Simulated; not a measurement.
# Single-point calculation, with input and output: PbS

The run: single-point calculation of PbS (R3m, 2 atoms in the cell). Method and program: DFT r2SCAN, scalar-relativistic, plane waves, PAW, no spin polarisation.

The structure derives from a Materials Project entry.

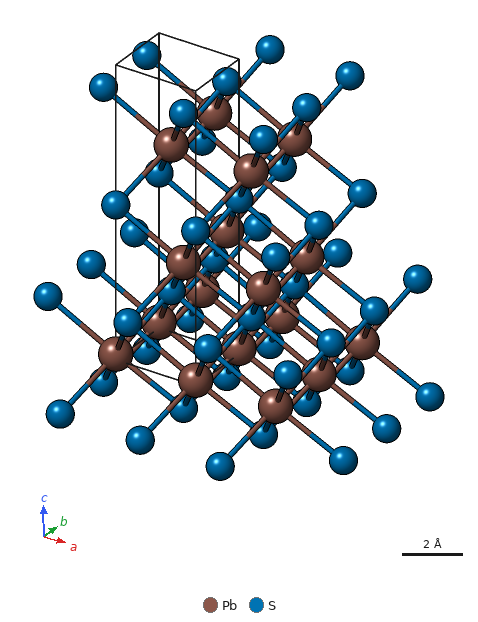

Figure 1. The input geometry (ball-and-stick view of the cell 3 times as large as that of the calculation, set on its symmetry axes, repeated 2 × 2 × 1, seen slightly off an axis; bonded neighbours outside the cell are drawn too).

### Input
```yaml
crystal:
  lattice:
    - [2.1126617058, 1.2197458045, 3.4519162518]
    - [-2.1126617058, 1.2197458045, 3.4519162518]
    - [0.0, -2.4394916091, 3.4519162518]
  atoms:
    - { symbol: Pb, position: [0.98056578, 0.98056578, 0.98056578] }
    - { symbol: S, position: [0.47503555, 0.47503555, 0.47503555] }
basis:
  ecutwfc: 500
kpoints:
  mp_grid: { grid: [6, 6, 6] }
hamiltonian:
  xc: r2scan
scf:
  occupations: { method: gaussian, width: 0.1 }
output:
  forces: true
  stress: true
  eigenvalues: true
```

Launch command:
```bash
dft run input.yaml --threads 2 --pin off --max-ram 5120MiB --backend cpu --events-out ev --progress --plain --runs-dir out
```

### What the program printed
```
Engine: dft, aarch64-unknown-linux-gnu
Pseudopotentials: kind: paw
Pseudopotential: Pb, paw, valence charge 14, recommended cutoff 500 eV (meta_gga), Pb.paw
Pseudopotential: S, paw, valence charge 6, recommended cutoff 500 eV (meta_gga), S.paw
Functional definition: r2SCAN
  parameter k0 = 0.174
  parameter k1 = 0.065
  parameter a1 = 4.9479
  exchange = r2scan_x(k0 = k0, k1 = k1, a1 = a1)
  correlation = r2scan_c
Crystal: 2 atoms, lattice volume = 53.372 Å³
Basis set: ecut = 500 eV, 1363 PW (Γ), exchange–correlation on 128×128×128 points (64 copies of the dense FFT grid, shifted against one another)
Bands: 14, of which v1, the nominal top of the filled ones, is band 10 counted from 1 (9 counted from 0)
Symmetry: 6 space group operations
Space group: R3m (ITA 160), of the structure as read, at distance tolerance 3.8e-5 Å
k-points: 32 of 216 (time reversal used)
Non-local potential: Pb, projectors of the file, l = 0: 2, l = 1: 2, l = 2: 2, l = 3: 2
Non-local potential: S, projectors of the file, l = 0: 2, l = 1: 2, l = 2: 2
PAW form: soft (Blöchl's): semilocal exchange-correlation on the pseudo side does not see the compensation charge
PAW frozen core: Pb, regenerated for the run's functional (the file was generated under x = pbe(κ = 0.804, μ = 0.2195149727645171), c = pbe(β = 0.06672455060314922))
PAW frozen core: S, regenerated for the run's functional (the file was generated under x = pbe(κ = 0.804, μ = 0.2195149727645171), c = pbe(β = 0.06672455060314922))
PAW one-centre angular grid: Pb, 590 points (default); XC on 160 Gauss nodes
PAW one-centre angular grid: S, 302 points (default); XC on 160 Gauss nodes
Initial density: superposition of atomic densities (neutral atoms: chi_scale 0, normalization atom), corrected by the library's trained network
Initial wavefunctions: pseudopotential atomic-orbital guess
Functional: x = r2scan, c = r2scan; τ floored in thin density (d = 2e-4 eV/Å³)
SCF iter   1: F=—  HF=-12827.998555 eV  |F-HF|=—  |Δ(HF+E_count)|=         —  Δρ=6.09e-3  dr2=1.36e-2  dr2_τ=2.97e-3  ethr=1.77e-3  ⟨swp⟩=5.9  Hψ=2659  notcnv=0
preconditioner: auto → none  [insulator: Δε(μ)=0.698 eV  Ē_g=16.222 eV  σ=0.100 eV  W_gap=1.00  n_scr=14 (ndim 8)  ℏωp=22.7 eV  f_vac=0.001  D(μ)=0.00/eV (n_scr^D=0)  ε∞_Penn≈3.0]
SCF iter   2: F=—  HF=-12828.003239 eV  |F-HF|=—  |Δ(HF+E_count)|=   4.68e-3  Δρ=2.07e-3  dr2=1.83e-3  dr2_τ=1.00e-4  ethr=6.80e-5  ⟨swp⟩=2.0  Hψ=1151  notcnv=0
SCF iter   3: F=—  HF=-12828.003340 eV  |F-HF|=—  |Δ(HF+E_count)|=   1.01e-4  Δρ=7.53e-4  dr2=2.39e-4  dr2_τ=1.36e-5  ethr=9.14e-6  ⟨swp⟩=2.7  Hψ=593  notcnv=0
SCF iter   4: F=—  HF=-12828.003323 eV  |F-HF|=—  |Δ(HF+E_count)|=   1.70e-5  Δρ=2.62e-4  dr2=5.67e-5  dr2_τ=5.26e-6  ethr=1.20e-6  ⟨swp⟩=2.5  Hψ=683  notcnv=0
SCF iter   5: F=—  HF=-12828.003319 eV  |F-HF|=—  |Δ(HF+E_count)|=   4.13e-6  Δρ=5.83e-5  dr2=6.99e-7  dr2_τ=3.47e-8  ethr=2.83e-7  ⟨swp⟩=2.1  Hψ=553  notcnv=0
SCF iter   6: F=—  HF=-12828.003319 eV  |F-HF|=—  |Δ(HF+E_count)|=   5.69e-7  Δρ=1.13e-5  dr2=1.16e-7  dr2_τ=5.09e-9  ethr=5.00e-10  ⟨swp⟩=7.0  Hψ=2519  notcnv=0
SCF iter   7: F=-12828.003319 eV  HF=-12828.003319 eV  |F-HF|=4.46e-9  |Δ(HF+E_count)|=   1.98e-8  Δρ=3.66e-6  dr2=1.04e-8  dr2_τ=3.43e-10  ethr=5.00e-10  ⟨swp⟩=4.5  Hψ=1542  notcnv=0
SCF 1 converged in 7 iterations: F = -12828.003319 eV  dr2 = 1.04e-8
  greatest PAW one-centre occupation: 0.981 electrons in one spin orbital (limit 2), on the Pb atom at site 0 (counted from 0), in its partial waves of l = 2
```

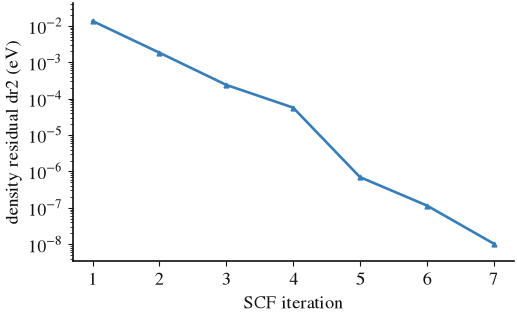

Figure 2. Convergence of the self-consistent field: density residual dr2 against the SCF iteration. The residual falls at every step.

```
SCF converged after 7 iterations
Free energy (F): -12828.003319 eV
Harris-Foulkes:  -12828.003319 eV  (|F-HF|=4.46e-9)
Internal energy: -12828.003319 eV  (E = F + TS)
E sigma→0 (E₀):  -12828.003319 eV
Fermi energy:    8.306192 eV
--- Per-component energies (eV) ---
  E_band       = -72.343105
  E_kinetic    = 392.356475
  E_local      = -1240.037278  (includes V_loc(G=0)·N_el)
  E_nonlocal   = 379.074814
  E_hartree    = 482.328287
  E_xc         = -300.592171
  E_vxc        = -239.962835  (∫ρ·V_xc dr)
  E_paw        = -11040.217972  (= ΣΔE_a)
  E_vpaw       = -343.328694  (= ΣTr[D̂ρ^β])
  E_aug_tail   = 0.000020  (compensation charges beyond the density's cutoff)
  E_vtau       = 14.898887  (kinetic-family band-sum trace: ∫τ·v_τ [+ j·A + Jᵃ·Aᵃ] dr)
  E_ewald      = -1501.771229
  E_core_change = 0.855736  (= ΣΔE_core)
  E_smearing   = -0.000000  (= −TS)
  E_closure    = -0.000000  (closes the sum)
  Σ components = -12828.003319   (vs F -12828.003319, Δ=0.00e0)
--- Forces (eV/Å), atoms counted from 1 ---
  atom   1  Pb    -0.00000000     0.00000000    -0.00502596
  atom   2  S      0.00000000    -0.00000000     0.00503164
  max |Σ_I F_I| component: 5.67e-6 eV/Å
--- Stress (GPa, compression-positive) ---
       -0.042354       0.000000       0.000000
        0.000000      -0.042354      -0.000000
        0.000000      -0.000000      -0.021149
  P = ⅓ Tr σ = -0.0353 GPa (-0.353 kbar)
--- Band table (eV; the first three rows and the last of 32) ---
  k-point 0: bands = ["-9.4908", "-9.4904", "-9.4904", "-9.4696", "-9.4696", "-6.0395", "1.8403", "5.7492", "5.7492", "5.7537", "13.4258", "13.4528", "13.4528", "15.1417"]
  k-point 1: bands = ["-9.4894", "-9.4871", "-9.4868", "-9.4704", "-9.4703", "-5.8100", "1.0692", "5.8220", "5.8254", "6.3332", "11.6640", "12.2706", "12.2714", "15.0425"]
  k-point 2: bands = ["-9.4975", "-9.4968", "-9.4876", "-9.4545", "-9.4542", "-5.2362", "-0.2863", "6.0062", "6.0097", "7.2728", "9.7035", "10.8045", "10.8082", "15.7522"]
  k-point 31: bands = ["-9.5038", "-9.5038", "-9.4875", "-9.4445", "-9.4445", "-4.8513", "-0.9844", "6.1323", "6.1323", "7.9313", "8.6813", "10.2081", "10.2081", "17.0870"]
```

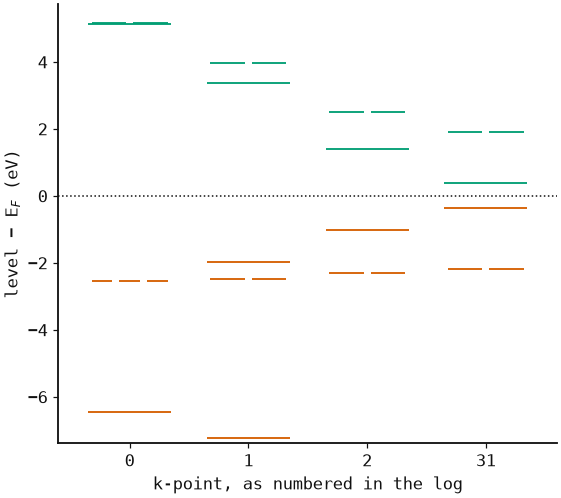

Figure 3. Kohn–Sham levels near the Fermi level (dotted) at the few k-points that the log prints; levels within 0.02 eV of each other stand side by side. Among these points the highest filled and lowest empty levels are 0.75 eV apart; the gap on the full mesh, 0.71 eV, has an edge at a point that isn't printed.

### Results in brief

| quantity | value |
| --- | --- |
| outcome | converged |
| space group (tolerance 0.01 Å) | R3m (160) |
| electrons treated | 20 |
| free energy | −12828.0033 eV |
| Fermi energy | 8.306 eV |
| gap on the k-point mesh | 0.71 eV |
| pressure | −0.04 GPa |
| largest force (length of the vector) | 0.005 eV/Å |
| hardware | 2 threads of Arm Neoverse V1, 24 GiB of memory available, shared host |
| wall time | 4.5 s (CPU time 8.8 s) |
| peak memory | 0.46 GiB |

### Notes

Spin–orbit coupling is left out, which matters for Pb.
